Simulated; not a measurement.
# ZrPbO3: a test of stability by relaxation

This session takes ZrPbO3 and sets out to disturb the structure and relax it again.

Program: an electronic-structure code. Level of theory: DFT r2SCAN, scalar-relativistic, plane waves, PAW. These are calculated values, not measurements.

## 1. The system as given

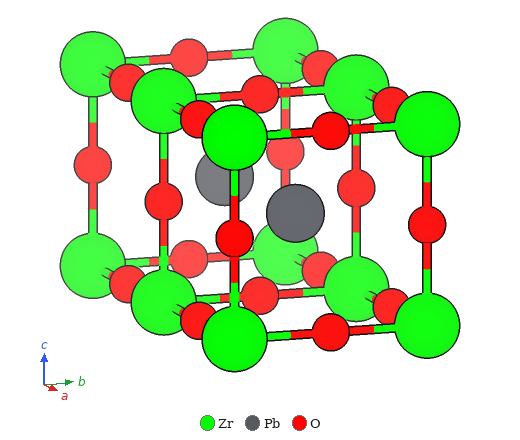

The starting structure, seen slightly off an axis (zirconium green, lead dark grey, oxygen red). 2×1×1 cells are drawn. Atoms on the faces are drawn again on the opposite ones.

Coordinates:

```
Zr Pb O
1.0
     4.15955    0.00000    0.00000
     0.00000    4.15955    0.00000
     0.00000    0.00000    4.15955
Zr Pb O
1 1 3
Direct
  0.00000 0.00000 0.00000
  0.50000 0.50000 0.50000
  0.50000 0.00000 0.00000
  0.00000 0.00000 0.50000
  0.00000 0.50000 0.00000
```

It goes back to an entry of the Materials Project, which need not be the stable form.

It is the result of an earlier relaxation at this level (volume 14.39 Å³/atom; gap on the mesh: 2.85 eV).

## 2. Zero of energy

The reference gives a free energy of -17827.1032 eV, pressure 0.00 GPa, largest force 0.000 eV/Å and gap on the mesh 2.85 eV. It was computed beforehand with the settings of the runs below.

## 3. The disturbance

Atom 1 moved 0.30 Å. Displacements in the unstrained cell, with the mean shift removed:

| atom | ux (Å) | uy (Å) | uz (Å) |
| --- | --- | --- | --- |
| Zr1 | 0.215 | -0.106 | 0.017 |
| Pb2 | -0.054 | 0.026 | -0.004 |
| O3 | -0.054 | 0.026 | -0.004 |
| O4 | -0.054 | 0.026 | -0.004 |
| O5 | -0.054 | 0.026 | -0.004 |

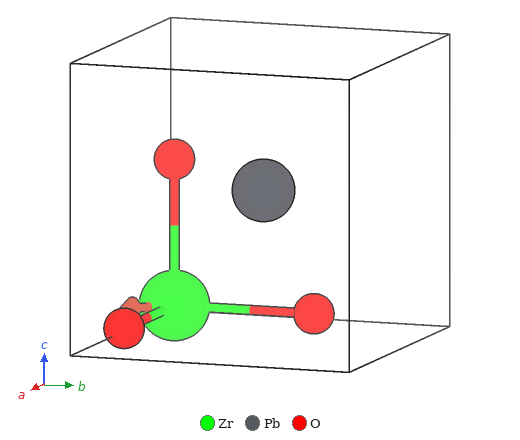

The displacements as arrows, enlarged. Each atom of the cell is drawn once.

## 4. Single point of the disturbed structure

File input.yaml:

```yaml
crystal:
  lattice:
    - [4.1595502795, 0.0, 0.0]
    - [0.0, 4.1595502795, 0.0]
    - [0.0, 0.0, 4.1595502795]
  atoms:
    - { symbol: Zr, position: [0.0516493451, -0.0254012326, 0.0040304662] }
    - { symbol: Pb, position: [0.4870876637, 0.5063503081, 0.4989923835] }
    - { symbol: O, position: [0.4870876637, 0.0063503081, -0.0010076165] }
    - { symbol: O, position: [-0.0129123363, 0.0063503081, 0.4989923835] }
    - { symbol: O, position: [-0.0129123363, 0.5063503081, -0.0010076165] }
basis:
  ecutwfc: 500
kpoints:
  mp_grid: { grid: [6, 6, 6] }
hamiltonian:
  xc: r2scan
scf:
  occupations: { method: gaussian, width: 0.05 }
output:
  forces: true
  stress: true
  eigenvalues: true
```

Command:

```console
$ dft run input.yaml --threads 2 --pin off --max-ram 5120MiB --backend cpu --events-out ev --progress --plain --runs-dir out
```

The log of the run, cut to the lines that bear on the results:

```text
Warning: RAYON_NUM_THREADS=2 ignored (pool sized by the plan → 2); use --threads N
[...]
Pseudopotentials: kind: paw
Pseudopotential: Zr, paw, valence charge 12, recommended cutoff 500 eV (meta_gga), Zr.paw
Pseudopotential: Pb, paw, valence charge 14, recommended cutoff 500 eV (meta_gga), Pb.paw
Pseudopotential: O, paw, valence charge 6, recommended cutoff 500 eV (meta_gga), O.paw
Functional definition: r2SCAN
[...]
Crystal: 5 atoms, lattice volume = 71.968 Å³
Basis set: ecut = 500 eV, 1839 PW (Γ), exchange–correlation on 128×128×128 points (64 copies of the dense FFT grid, shifted against one another)
Bands: 27, of which v1, the nominal top of the filled ones, is band 22 counted from 1 (21 counted from 0)
[...]
SCF converged after 8 iterations
Free energy (F): -17826.497181 eV
[...]
E sigma→0 (E₀):  -17826.497181 eV
Fermi energy:    10.628846 eV
[...]
--- Forces (eV/Å), atoms counted from 1 ---
  atom   1  Zr    -4.93015951     1.51705790    -0.19683446
  atom   2  Pb     0.70675608    -0.37059165     0.05997507
  atom   3  O      3.97709786     0.16260192    -0.03010307
  atom   4  O      0.15372130    -0.01235020     0.17401333
  atom   5  O      0.09251184    -1.29669107    -0.00703686
[...]
--- Stress (GPa, compression-positive) ---
       12.903811       0.997231      -0.143197
        0.997234       3.072691       0.043602
       -0.143196       0.043601       0.223367
  P = ⅓ Tr σ = 5.4000 GPa (54.000 kbar)
--- Band table (eV; the first three rows and the last of 112) ---
[... band rows left out ...]
[...]
```

Wall time 18 s (2 threads of Oxide Virtual Turin-like (Zen 5), shared host); peak memory 0.63 GiB.

(Part 1 of 3 ends here.)
